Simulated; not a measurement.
# BGeH (singlet): inputs that go wrong at distance B2–H3 = 1.900 Å

2 inputs are run for BGeH (singlet) as typed; the log has to tell whether the result can be used and what must change.

Program: an electronic-structure code, Gaussian basis. Level of theory: the settings change from run to run. These are calculated values, not measurements.

16 further runs of the same task are left out: 12 that didn't finish, 4 set aside as unsound or not needed.

## Step 1: What is computed

The geometry derives from a PBE0/def2-TZVP stationary point (not a proven minimum). One bond is set to the value named and the two fragments are kept rigid. No spin-orbit coupling is included. The filled d shell of Ge may be among the frozen orbitals whatever the setting's name suggests; the logs give the count.

3 atoms, charge 0, spin multiplicity 1.

Atoms are counted from 1 here; the program's logs count them from 0.

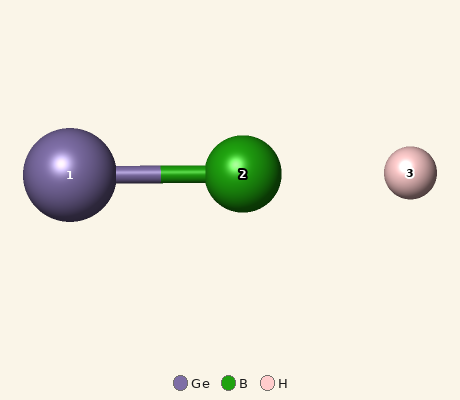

The structure; germanium purple, boron green, hydrogen pink; atoms are numbered from 1 in the order of the file.

## Step 2: Try 1

Contents of in.yaml:

```yaml
crystal:
  periodic: [false, false, false]
  atoms:
    - {symbol: Ge, position_ang: [0.000000, 0.000000, 1.941873]}
    - {symbol: B, position_ang: [0.000000, 0.000000, -0.020937]}
    - {symbol: H, position_ang: [0.000000, 0.000000, -1.920937]}
basis:
  gaussian: {orbitals: def2-TZVPP}
magnetization: {spin_polarized: false}
correlation: {method: ccsdtq, electrons: all, diis_vectors: 12}
scf: {omitted_lower_state_checks: [cluster_reference]}
```

Launch:

```
$ dft run in.yaml --threads 1 --pin off --events-out ev --progress --plain --max-ram 2393MiB
```

Standard output:

```text
Functional definition: HF
  name "HF"
  cite "Fock, Z. Phys. 61, 126 (1930) doi:10.1007/BF01340294"
  parent pbe
  exchange = exact_x
  correlation = 0
these checks for a lower state are left out or cut short: cluster_reference
1065 factors; integrals over basis functions are off by at most 2.5e-7 eV
mean field evaluation 1: about -57154.1430 eV, gradient 9.7e0 eV
mean field evaluation 2: about -57154.1816 eV, gradient 9.8e0 eV
mean field evaluation 4: about -57155.0706 eV, gradient 2.6e0 eV
mean field evaluation 8: about -57155.1179 eV, gradient 3.5e-1 eV
mean field evaluation 16: about -57155.1205 eV, gradient 2.2e-6 eV
mean field evaluation 32: about -57155.1212 eV, gradient 7.6e-1 eV
mean field evaluation 64: about -57155.1205 eV, gradient 2.2e-6 eV
mean field -57155.12050910 eV, -2100.4119375774 hartree, gradient 2.2e-6 eV, S^2 0.000000; 5 other end points of the search recorded, 0 dependent functions left out; unrestricted orbitals would lower it
reference -57155.12050910 eV, -2100.4119375774 hartree; 19, 19 occupied and 74, 74 virtual orbitals, 1065 factors
Error: with its amplitudes the run needs 3005.69 GiB of memory by its plan, which may be too low or too high, and 2.33 GiB are given
refused for memory
```

Wall time 2.2 s (1 thread of Intel Xeon 6975P-C, shared host).

**Diagnosis.** The run was refused for memory. The method is too large for the memory allowed. Fix: freeze cores, shrink the basis or take a lower level.

## Step 3: Try 2

Contents of in.yaml:

```yaml
crystal:
  periodic: [false, false, false]
  atoms:
    - {symbol: Ge, position_ang: [0.000000, 0.000000, 1.941873]}
    - {symbol: B, position_ang: [0.000000, 0.000000, -0.020937]}
    - {symbol: H, position_ang: [0.000000, 0.000000, -1.920937]}
basis:
  gaussian: {orbitals: cc-pVDZ}
magnetization: {spin_polarized: true, initial_magnetization: 4}
hamiltonian: {xc: {name: r2SCAN}}
correlation: {method: ccsd_t, electrons: outside_noble_gas, diis_vectors: 2}
```

Launched as before.

Standard output, cut to the lines that bear on the results:

```text
Functional definition: r2SCAN
  name "r2SCAN"
  cite "Furness, Kaplan, Ning, Perdew & Sun, J. Phys. Chem. Lett. 11, 8208 (2020) doi:10.1021/acs.jpclett.0c02405"
  cite "Furness, Kaplan, Ning, Perdew & Sun, J. Phys. Chem. Lett. 11, 9248 (2020) doi:10.1021/acs.jpclett.0c03077"
  parent r2scan
[...]
506 factors; integrals over basis functions are off by at most 1.8e-3 eV
[...]
mean field -57200.92965568 eV, -2102.0953926636 hartree, gradient 2.7e-6 eV, S^2 6.003987; 8 other end points of the search recorded, 0 dependent functions left out
15 core orbitals not correlated: weight in the atoms' cores, before any rotation towards them, 0.999 or more for the frozen orbitals, at most 0.000 for the correlated occupied ones
reference -57152.50714568 eV, -2100.3158982429 hartree; 6, 2 occupied and 25, 29 virtual orbitals, 506 factors
second order -3.55376607 eV of doubles, -0.20341743 eV of singles
cycle   1  -4.07927750 eV  change   -3.2e-1 eV  update   8.0e-2
[...]
cycle  17  -4.33095546 eV  change    3.1e-6 eV  update   2.1e-6
perturbative correction -0.23742672 eV, -0.0087252710 hartree
Total energy: -57157.07552785 eV, -2100.4837831913 hartree
```

It took 7.5 s on 1 thread of Intel Xeon 6975P-C, shared host.

Diagnosis: The run converged, which proves nothing about the input. Far too many unpaired electrons are asked for. Its energy belongs to the state of multiplicity 5, not to the singlet that was meant. To mend it, set initial_magnetization to that of the wanted state.

## Step 4: Summary

```
try                     level          ended                                           cause   time
  1  CCSDTQ on RHF/def2-TZVPP  out of memory  the method is too large for the memory allowed  2.2 s
  2           CCSD(T)/cc-pVDZ      converged   far too many unpaired electrons are asked for  7.5 s
```

1 out of memory, 1 converged. The input that converges on a wrong geometry or spin is the dangerous one: no error points at it, so geometry and ⟨S²⟩ have to be checked.
